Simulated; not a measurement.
# A scaling study of G0W0 on LuHO2 (Pmn2_1)

How does the cost of G0W0 grow with the cell? The test case is LuHO2 (Pmn2_1).

Program: an electronic-structure code. Level of theory: G0W0 on r2SCAN, plane waves, PAW. Results are calculated unless marked as measured.

In doubt: one-shot GW on d or f shells is unsure, so the values of those runs are not to be relied on.

**1. Set-up**

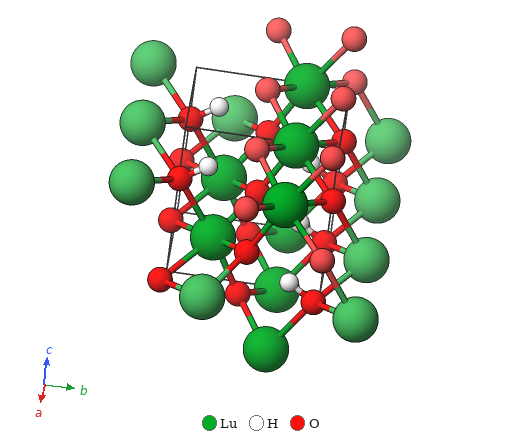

The cell as given, from a free direction (lutetium green, hydrogen white, oxygen red). 2×1×1 cells are drawn. Some periodic images of atoms are drawn too.

Structure file:

```cif
data_structure
_symmetry_space_group_name_H-M 'P 1'
_symmetry_Int_Tables_number 1
_cell_length_a 3.3585
_cell_length_b 4.7291
_cell_length_c 5.3065
_cell_angle_alpha 90.000
_cell_angle_beta 90.000
_cell_angle_gamma 90.000
_cell_volume 84.28
loop_
_atom_site_label
_atom_site_type_symbol
_atom_site_fract_x
_atom_site_fract_y
_atom_site_fract_z
_atom_site_occupancy
Lu1 Lu 0.00000 0.72145 0.98413 1
Lu2 Lu 0.50000 0.27855 0.48413 1
H3 H 0.50000 0.18768 0.96171 1
H4 H 0.00000 0.81232 0.46171 1
O5 O 0.50000 0.01517 0.85082 1
O6 O 0.00000 0.51551 0.62612 1
O7 O 0.00000 0.98483 0.35082 1
O8 O 0.50000 0.48449 0.12612 1
```

The cell and positions are those that the Materials Project relaxed with its own functionals (PBE, PBE+U or r2SCAN), kept fixed. Spin-orbit coupling is left out unless a step names it. The default PAW set here is soft_2. Its files were made with PBE.

**2. 8 atoms (1×1×1 cells), 4×2×2 mesh**

G0W0 replaces the xc potential by the self-energy, built once from these orbitals. Only a window of levels is corrected, while the sums run over the empty bands that the input names.

The input, input.yaml:

```yaml
crystal:
  lattice:
    - [3.35851049, 0.0, 0.0]
    - [0.0, 4.72908572, 0.0]
    - [0.0, 0.0, 5.30649841]
  atoms:
    - { symbol: Lu, position: [0.0, 0.72145105, 0.9841286] }
    - { symbol: Lu, position: [0.5, 0.27854895, 0.4841286] }
    - { symbol: H, position: [0.5, 0.1876832, 0.96171135] }
    - { symbol: H, position: [0.0, 0.8123168, 0.46171135] }
    - { symbol: O, position: [0.5, 0.01517027, 0.85081682] }
    - { symbol: O, position: [0.0, 0.51551405, 0.62611824] }
    - { symbol: O, position: [0.0, 0.98482973, 0.35081682] }
    - { symbol: O, position: [0.5, 0.48448595, 0.12611824] }
kpoints:
  mp_grid: { grid: [4, 2, 2] }
hamiltonian:
  xc: r2scan
scf:
  occupations: { method: fixed }
gw:
  n_empty_bands: 88
  ecut_chi: 60.0
  qp_bands: [v1, c1]
  qp_kpoints: band_edges
  screening: { model: contour_deformation }
```

Launch:

```
> dft run input.yaml --threads 16 --pin off --max-ram 36864MiB --backend cpu --events-out ev --progress --plain --runs-dir out
```

Numbers of over 12 decimals in the logs are rounded to 6 here.

What it wrote:

```text
Engine: dft, aarch64-unknown-linux-gnu
Pseudopotentials: kind: paw
Pseudopotential: Lu, paw, valence charge 25, recommended cutoff 500 eV (meta_gga), Lu.paw
Pseudopotential: H, paw, valence charge 1, recommended cutoff 500 eV (meta_gga), H.paw
Pseudopotential: O, paw, valence charge 6, recommended cutoff 500 eV (meta_gga), O.paw
Functional definition: r2SCAN
  parameter k0 = 0.174
  parameter k1 = 0.065
  parameter a1 = 4.9479
  exchange = r2scan_x(k0 = k0, k1 = k1, a1 = a1)
  correlation = r2scan_c
Crystal: 8 atoms, lattice volume = 84.281 Å³
Basis set: ecut = 500 eV, 2139 PW (Γ), exchange–correlation on 100×144×160 points (64 copies of the dense FFT grid, shifted against one another)
Bands: 46, of which v1, the nominal top of the filled ones, is band 38 counted from 1 (37 counted from 0)
Symmetry: 4 space group operations
Space group: Pmn21 (ITA 31), of the structure as read, at distance tolerance 4.4e-5 Å
k-points: 12 of 16
Non-local potential: Lu, projectors of the file, l = 0: 3, l = 1: 2, l = 2: 2, l = 3: 3
Non-local potential: H, projectors of the file, l = 0: 2, l = 1: 1
Non-local potential: O, projectors of the file, l = 0: 2, l = 1: 2, l = 2: 1
PAW form: soft (Blöchl's): semilocal exchange-correlation on the pseudo side does not see the compensation charge
PAW frozen core: Lu, regenerated for the run's functional (the file was generated under x = pbe(κ = 0.804, μ = 0.219515), c = pbe(β = 0.066725))
PAW frozen core: O, regenerated for the run's functional (the file was generated under x = pbe(κ = 0.804, μ = 0.219515), c = pbe(β = 0.066725))
PAW one-centre angular grid: Lu, 974 points (default); XC on 160 Gauss nodes
PAW one-centre angular grid: H, 302 points (default); XC on 160 Gauss nodes
PAW one-centre angular grid: O, 302 points (default); XC on 160 Gauss nodes
Initial density: superposition of atomic densities (neutral atoms: chi_scale 0, normalization atom), corrected by the library's trained network
Initial wavefunctions: pseudopotential atomic-orbital guess
Functional: x = r2scan, c = r2scan; τ floored in thin density (d = 2e-4 eV/Å³)
SCF iter   1: F=—  HF=-31805.691361 eV  |F-HF|=—  |Δ(HF+E_count)|=         —  Δρ=9.71e-3  dr2=5.22e-2  dr2_τ=3.73e-1  ethr=1.77e-3  ⟨swp⟩=4.3  Hψ=1874  notcnv=0  defer=67
preconditioner: auto → Resta (q_TF=auto, 2.682 Å⁻¹)  ε∞=5.8  [insulator: Δε(μ)=5.250 eV  Ē_g=15.709 eV  n_scr=30 (ndim 8)  ℏωp=34.3 eV  f_vac=0.073  ε∞_Penn≈5.8]
SCF iter   2: F=—  HF=-31805.751110 eV  |F-HF|=—  |Δ(HF+E_count)|=   5.97e-2  Δρ=6.77e-3  dr2=2.26e-2  dr2_τ=6.68e-3  ethr=6.86e-5  ⟨swp⟩=3.4  Hψ=1332  notcnv=0  defer=72
SCF iter   3: F=—  HF=-31805.730657 eV  |F-HF|=—  |Δ(HF+E_count)|=   2.05e-2  Δρ=3.97e-3  dr2=6.56e-3  dr2_τ=6.87e-4  ethr=2.97e-5  ⟨swp⟩=3.0  Hψ=1017  notcnv=0  defer=72
SCF iter   4: F=—  HF=-31805.731382 eV  |F-HF|=—  |Δ(HF+E_count)|=   7.25e-4  Δρ=7.55e-4  dr2=3.92e-4  dr2_τ=9.00e-5  ethr=8.63e-6  ⟨swp⟩=3.9  Hψ=1135  notcnv=0  defer=72
SCF iter   5: F=—  HF=-31805.731374 eV  |F-HF|=—  |Δ(HF+E_count)|=   7.92e-6  Δρ=3.03e-4  dr2=4.36e-5  dr2_τ=1.42e-5  ethr=5.16e-7  ⟨swp⟩=2.4  Hψ=898  notcnv=0  defer=72
SCF iter   6: F=—  HF=-31805.731379 eV  |F-HF|=—  |Δ(HF+E_count)|=   4.98e-6  Δρ=1.06e-4  dr2=7.57e-6  dr2_τ=7.68e-7  ethr=5.74e-8  ⟨swp⟩=2.0  Hψ=850  notcnv=0  defer=38
SCF iter   7: F=—  HF=-31805.731383 eV  |F-HF|=—  |Δ(HF+E_count)|=   3.77e-6  Δρ=2.78e-5  dr2=7.78e-7  dr2_τ=6.72e-8  ethr=9.96e-9  ⟨swp⟩=2.0  Hψ=968  notcnv=0  defer=38
SCF iter   8: F=—  HF=-31805.731383 eV  |F-HF|=—  |Δ(HF+E_count)|=   2.32e-8  Δρ=9.64e-6  dr2=1.04e-7  dr2_τ=4.90e-9  ethr=1.02e-9  ⟨swp⟩=2.0  Hψ=872  notcnv=0  defer=38
SCF iter   9: F=-31805.731383 eV  HF=-31805.731383 eV  |F-HF|=1.29e-8  |Δ(HF+E_count)|=   1.05e-9  Δρ=5.15e-6  dr2=2.03e-8  dr2_τ=2.24e-9  ethr=1.32e-10  ⟨swp⟩=9.5  Hψ=2140  notcnv=0
SCF 1 converged in 9 iterations: F = -31805.731383 eV  dr2 = 2.03e-8
[...]
NSCF: frozen V_eff on 12 k-points
G₀W₀ screening: q 1/12
[... further progress lines ...]
SCF converged after 9 iterations
Free energy (F): -31805.731383 eV
Harris-Foulkes:  -31805.731383 eV  (|F-HF|=1.29e-8)
Internal energy: -31805.731383 eV  (E = F + TS)
E sigma→0 (E₀):  -31805.731383 eV
Fermi energy:    9.690819 eV
--- Per-component energies (eV) ---
  E_band       = -24.949935
  E_kinetic    = 1581.430008
  E_local      = -15119.989202  (includes V_loc(G=0)·N_el)
  E_nonlocal   = 1335.711268
  E_hartree    = 6292.244129
  E_xc         = -746.207256
  E_vxc        = -1041.158056  (∫ρ·V_xc dr)
  E_paw        = -15410.464797  (= ΣΔE_a)
  E_vpaw       = 573.266225  (= ΣTr[D̂ρ^β])
  E_aug_tail   = 0.003237  (compensation charges beyond the density's cutoff)
  E_vtau       = 61.296568  (kinetic-family band-sum trace: ∫τ·v_τ [+ j·A + Jᵃ·Aᵃ] dr)
  E_ewald      = -9739.686053
  E_core_change = 1.227282  (= ΣΔE_core)
  E_smearing   = -0.000000  (= −TS)
  E_closure    = 0.000000  (closes the sum)
  Σ components = -31805.731383   (vs F -31805.731383, Δ=0.00e0)
--- Band table (eV; the first three rows and the last of 12) ---
  k-point 0: bands = [... 34 lower, 8.9502, 9.4502, 9.4914, 9.6908, 14.7434, 15.3278, 16.7790, 17.3796, ... 4 higher]
  k-point 1: bands = [... 34 lower, 9.0374, 9.0374, 9.0568, 9.0568, 15.7465, 15.7465, 17.3143, 17.3143, ... 4 higher]
  k-point 2: bands = [... 34 lower, 8.8205, 9.2246, 9.2805, 9.4293, 16.1217, 16.6182, 17.5813, 17.6706, ... 4 higher]
  k-point 11: bands = [... 34 lower, 8.8944, 8.8944, 9.1418, 9.1418, 16.5887, 16.5887, 17.0719, 17.0719, ... 4 higher]
--- G₀W₀: contour deformation, 5 samples at zero and on the imaginary axis and 1 off it, 16 q-points, 88 empty bands' worth ---
  eigenvalues of the whole cell's RPA ε∞ on this k-mesh (on a slab, of 1 + 4πα/V) = 3.2996, 3.3916, 3.4619; static W/v taken at q = 0 is 0.296866
  gw.qp_kpoints: band_edges: 12 of 12 stored k-points solved, in 2 passes; an edge of the gap read off the rows below is read off those points alone
    ik  band        ε_KS         Σx   Σc(E_QP)       V_xc       Z   E_QP_lin       E_QP  E_QP is
     0    38      9.6908   -44.5637     6.0179   -36.6579  0.7919     7.7634     7.8029  root
     0    39     14.7434    -7.5943    -3.7559   -12.1489  0.8547    15.5462    15.5421  root
     1    38      9.0568   -51.7468     6.7679   -42.3392  0.7868     6.3262     6.4170  root
     1    39     15.7465    -8.9642    -3.8199   -13.9973  0.8452    16.9707    16.9596  root
     2    38      9.4293   -36.8421     5.4153   -30.1460  0.7891     8.1307     8.1485  root
     2    39     16.1217    -9.2132    -4.0170   -14.5406  0.8432    17.4457    17.4320  root
     3    38      9.4400   -47.8762     6.3561   -39.2868  0.7916     7.1481     7.2067  root
     3    39     16.1088    -9.5858    -4.0019   -15.0065  0.8425    17.5437    17.5275  root
     4    38      9.3848   -47.4366     6.3083   -38.9249  0.7905     7.1240     7.1813  root
     4    39     16.1853    -9.0013    -3.7265   -13.8887  0.8432    17.3565    17.3462  root
     5    38      9.2273   -45.3599     6.1704   -37.1438  0.7881     7.1315     7.1816  root
     5    39     16.2750    -9.2548    -4.0025   -14.5989  0.8419    17.6312    17.6165  root
     6    38      9.4206   -38.8238     5.5863   -31.7842  0.7892     7.9441     7.9674  root
     6    39     16.6602   -10.1090    -3.9302   -15.4671  0.8394    18.1049    18.0881  root
[...]
9    39     15.5537    -8.2333    -3.9735   -13.4189  0.8480    16.7768    16.7658  root
    10    38      9.1945   -44.7662     6.0863   -36.6759  0.7891     7.1432     7.1905  root
    10    39     16.4128    -9.9460    -3.9173   -15.3254  0.8401    17.8919    17.8748  root
    11    38      9.1418   -44.0465     6.0882   -35.9912  0.7874     7.1282     7.1747  root
    11    39     16.5887    -9.8456    -4.0365   -15.3260  0.8385    18.0502    18.0327  root
```

Elapsed: 8.1 s, on 16 threads of Arm Neoverse V1, shared host; peak memory 1.4 GiB.

Numbers from this step:

```yaml
bands_summed: 126
rpa_eps_infinity_on_this_mesh_eigenvalues: 3.300, 3.392, 3.462
plane_waves_in_the_screening_matrix: 79
q_points_in_the_mesh: 16
g0w0_gap_on_the_mesh: 7.394 eV
k_of_the_valence_top: 0, -0.5, 0
k_of_the_conduction_bottom: 0, 0, 0
starting_gap_on_the_mesh: 5.053 eV
z_at_the_valence_top: 0.7891
z_at_the_conduction_bottom: 0.8547
least_direct_g0w0_gap_on_the_computed_points: 7.739 eV
```

The gap on the mesh goes from 5.05 eV to 7.39 eV, a correction of +2.34 eV, though a band edge has moved to another state.

**3. No symmetry, 4×2×2 mesh**

input.yaml, as its differences from that of step 2:

```diff
@@ -14,2 +14,3 @@
     - { symbol: O, position: [0.5, 0.48448595, 0.12611824] }
+  symmetry: { detect: false }
 kpoints:
```

What it wrote:

```text
[...]
Crystal: 8 atoms, lattice volume = 84.281 Å³
Basis set: ecut = 500 eV, 2139 PW (Γ), exchange–correlation on 100×144×160 points (64 copies of the dense FFT grid, shifted against one another)
Bands: 46, of which v1, the nominal top of the filled ones, is band 38 counted from 1 (37 counted from 0)
Symmetry: 1 space group operations
k-points: 12 of 16 (time reversal used)
[...]
3    39     16.1088    -9.5859    -4.0019   -15.0065  0.8425    17.5436    17.5275  root
[...]
10    38      9.1945   -44.7656     6.0863   -36.6754  0.7891     7.1433     7.1906  root
    10    39     16.4128    -9.9460    -3.9173   -15.3254  0.8401    17.8919    17.8748  root
    11    38      9.1418   -44.0458     6.0881   -35.9907  0.7874     7.1283     7.1748  root
    11    39     16.5887    -9.8456    -4.0365   -15.3260  0.8385    18.0502    18.0326  root
[key lines of the parts left out:]
SCF converged after 10 iterations
Free energy (F): -31805.731383 eV
Fermi energy:    9.690853 eV
```

Elapsed: 8 s, on 16 threads; peak memory 1.4 GiB.

Numbers from this step:

```
bands summed                                 : 126
RPA ε∞ on this mesh (eigenvalues)            : 3.300, 3.392, 3.462
plane waves in the screening matrix          : 79
G0W0 gap on the mesh                         : 7.393 eV
k of the valence top                         : 0, -0.5, 0
k of the conduction bottom                   : 0, 0, 0
starting gap on the mesh                     : 5.053 eV
least direct G0W0 gap on the computed points : 7.739 eV
```

Against the run with 4×2×2 mesh, 88 empty bands, screening to 60 eV, the gap moves by −0.0001 eV.

**4. 1 thread, 4×2×2 mesh**

input.yaml, as its differences from that of step 3:

```diff
@@ -14,3 +14,2 @@
     - { symbol: O, position: [0.5, 0.48448595, 0.12611824] }
-  symmetry: { detect: false }
 kpoints:
```

Launch:

```
> dft run input.yaml --threads 1 --pin off --max-ram 36864MiB --backend cpu --events-out ev --progress --plain --runs-dir out
```

What it wrote:

```text
[...]
Crystal: 8 atoms, lattice volume = 84.281 Å³
Basis set: ecut = 500 eV, 2139 PW (Γ), exchange–correlation on 100×144×160 points (64 copies of the dense FFT grid, shifted against one another)
Bands: 46, of which v1, the nominal top of the filled ones, is band 38 counted from 1 (37 counted from 0)
Symmetry: 4 space group operations
[...]
k-points: 12 of 16
[...]
3    39     16.1088    -9.5858    -4.0019   -15.0065  0.8425    17.5437    17.5275  root
[...]
10    38      9.1945   -44.7662     6.0863   -36.6759  0.7891     7.1432     7.1905  root
    10    39     16.4128    -9.9460    -3.9173   -15.3254  0.8401    17.8919    17.8748  root
    11    38      9.1418   -44.0465     6.0882   -35.9912  0.7874     7.1282     7.1747  root
    11    39     16.5887    -9.8456    -4.0365   -15.3260  0.8385    18.0502    18.0327  root
[key lines of the parts left out:]
SCF converged after 9 iterations
Free energy (F): -31805.731383 eV
Fermi energy:    9.690819 eV
```

It took 67 s on 1 thread; peak memory 0.5 GiB.

This step gave:

```yaml
bands_summed: 126
rpa_eps_infinity_on_this_mesh_eigenvalues: 3.300, 3.392, 3.462
plane_waves_in_the_screening_matrix: 79
g0w0_gap_on_the_mesh: 7.394 eV
k_of_the_valence_top: 0, -0.5, 0
k_of_the_conduction_bottom: 0, 0, 0
starting_gap_on_the_mesh: 5.053 eV
least_direct_g0w0_gap_on_the_computed_points: 7.739 eV
```

Against the run with 4×2×2 mesh, 88 empty bands, screening to 60 eV, the gap moves by +0.000 eV.

**5. 2 threads, 4×2×2 mesh**

input.yaml is that of step 4.

Launch:

```
> dft run input.yaml --threads 2 --pin off --max-ram 36864MiB --backend cpu --events-out ev --progress --plain --runs-dir out
```

What it wrote:

```text
[...]
Crystal: 8 atoms, lattice volume = 84.281 Å³
Basis set: ecut = 500 eV, 2139 PW (Γ), exchange–correlation on 100×144×160 points (64 copies of the dense FFT grid, shifted against one another)
Bands: 46, of which v1, the nominal top of the filled ones, is band 38 counted from 1 (37 counted from 0)
Symmetry: 4 space group operations
[...]
k-points: 12 of 16
[...]
3    39     16.1088    -9.5858    -4.0019   -15.0065  0.8425    17.5437    17.5275  root
[...]
10    38      9.1945   -44.7662     6.0863   -36.6759  0.7891     7.1432     7.1905  root
    10    39     16.4128    -9.9460    -3.9173   -15.3254  0.8401    17.8919    17.8748  root
    11    38      9.1418   -44.0465     6.0882   -35.9912  0.7874     7.1282     7.1747  root
    11    39     16.5887    -9.8456    -4.0365   -15.3260  0.8385    18.0502    18.0327  root
[key lines of the parts left out:]
SCF converged after 9 iterations
Free energy (F): -31805.731383 eV
Fermi energy:    9.690819 eV
```

Wall time 35 s (2 threads); peak memory 0.58 GiB; 68 s of CPU time.

Numbers from this step:

- bands summed: 126
- RPA ε∞ on this mesh (eigenvalues): 3.300, 3.392, 3.462
- plane waves in the screening matrix: 79
- G0W0 gap on the mesh: 7.394 eV
- k of the valence top: 0, -0.5, 0
- k of the conduction bottom: 0, 0, 0
- starting gap on the mesh: 5.053 eV
- least direct G0W0 gap on the computed points: 7.739 eV

Against the run with 4×2×2 mesh, 88 empty bands, screening to 60 eV, the gap moves by +0.000 eV.

**6. 4 threads, 4×2×2 mesh**

input.yaml is that of step 5.

Launch:

```
> dft run input.yaml --threads 4 --pin off --max-ram 36864MiB --backend cpu --events-out ev --progress --plain --runs-dir out
```

What it wrote:

```text
[...]
Crystal: 8 atoms, lattice volume = 84.281 Å³
Basis set: ecut = 500 eV, 2139 PW (Γ), exchange–correlation on 100×144×160 points (64 copies of the dense FFT grid, shifted against one another)
Bands: 46, of which v1, the nominal top of the filled ones, is band 38 counted from 1 (37 counted from 0)
Symmetry: 4 space group operations
[...]
k-points: 12 of 16
[...]
3    39     16.1088    -9.5858    -4.0019   -15.0065  0.8425    17.5437    17.5275  root
[...]
10    38      9.1945   -44.7662     6.0863   -36.6759  0.7891     7.1432     7.1905  root
    10    39     16.4128    -9.9460    -3.9173   -15.3254  0.8401    17.8919    17.8748  root
    11    38      9.1418   -44.0465     6.0882   -35.9912  0.7874     7.1282     7.1747  root
    11    39     16.5887    -9.8456    -4.0365   -15.3260  0.8385    18.0502    18.0327  root
[key lines of the parts left out:]
SCF converged after 9 iterations
Free energy (F): -31805.731383 eV
Fermi energy:    9.690819 eV
```

Run time: 19 s. Hardware: 4 threads; peak memory 0.75 GiB; 69 s of CPU time.

(Unchanged from step 4.)

Against the run with 4×2×2 mesh, 88 empty bands, screening to 60 eV, the gap moves by +0.000 eV.

**7. 8 threads, 4×2×2 mesh**

input.yaml is that of step 6.

Launch:

```
> dft run input.yaml --threads 8 --pin off --max-ram 36864MiB --backend cpu --events-out ev --progress --plain --runs-dir out
```

What it wrote:

```text
[...]
Crystal: 8 atoms, lattice volume = 84.281 Å³
Basis set: ecut = 500 eV, 2139 PW (Γ), exchange–correlation on 100×144×160 points (64 copies of the dense FFT grid, shifted against one another)
Bands: 46, of which v1, the nominal top of the filled ones, is band 38 counted from 1 (37 counted from 0)
Symmetry: 4 space group operations
[...]
k-points: 12 of 16
[...]
3    39     16.1088    -9.5858    -4.0019   -15.0065  0.8425    17.5437    17.5275  root
[...]
10    38      9.1945   -44.7662     6.0863   -36.6759  0.7891     7.1432     7.1905  root
    10    39     16.4128    -9.9460    -3.9173   -15.3254  0.8401    17.8919    17.8748  root
    11    38      9.1418   -44.0465     6.0882   -35.9912  0.7874     7.1282     7.1747  root
    11    39     16.5887    -9.8456    -4.0365   -15.3260  0.8385    18.0502    18.0327  root
[key lines of the parts left out:]
SCF converged after 9 iterations
Free energy (F): -31805.731383 eV
Fermi energy:    9.690819 eV
```

It took 11 s on 8 threads; peak memory 1.1 GiB.

Numbers from this step:

* bands summed: 126
* RPA ε∞ on this mesh (eigenvalues): 3.300, 3.392, 3.462
* plane waves in the screening matrix: 79
* G0W0 gap on the mesh: 7.394 eV
* k of the valence top: 0, -0.5, 0
* k of the conduction bottom: 0, 0, 0
* starting gap on the mesh: 5.053 eV
* least direct G0W0 gap on the computed points: 7.739 eV

Against the run with 4×2×2 mesh, 88 empty bands, screening to 60 eV, the gap moves by +0.000 eV.

(Continued in part 2 of 2.)

[Paths, hosts, dates, memory and timing lines, banners, echoed tables and standing remarks are left out of the program output.]

[Logs are printed without paths, hosts, clocks, repeated set-up lines and the standing remarks that a program may print on its own settings, such as how far it seeks lower states.]

[Runs of the session that timed out or met a known fault of the program may be left out.]

[Cells called generated may have been cut or substituted from an entry of the Crystallography Open Database or the Materials Project.]

[Hosts, paths, dates, database ids (printed as entryN), source tags and the programs' standing remarks are cut or masked in the printed files.]
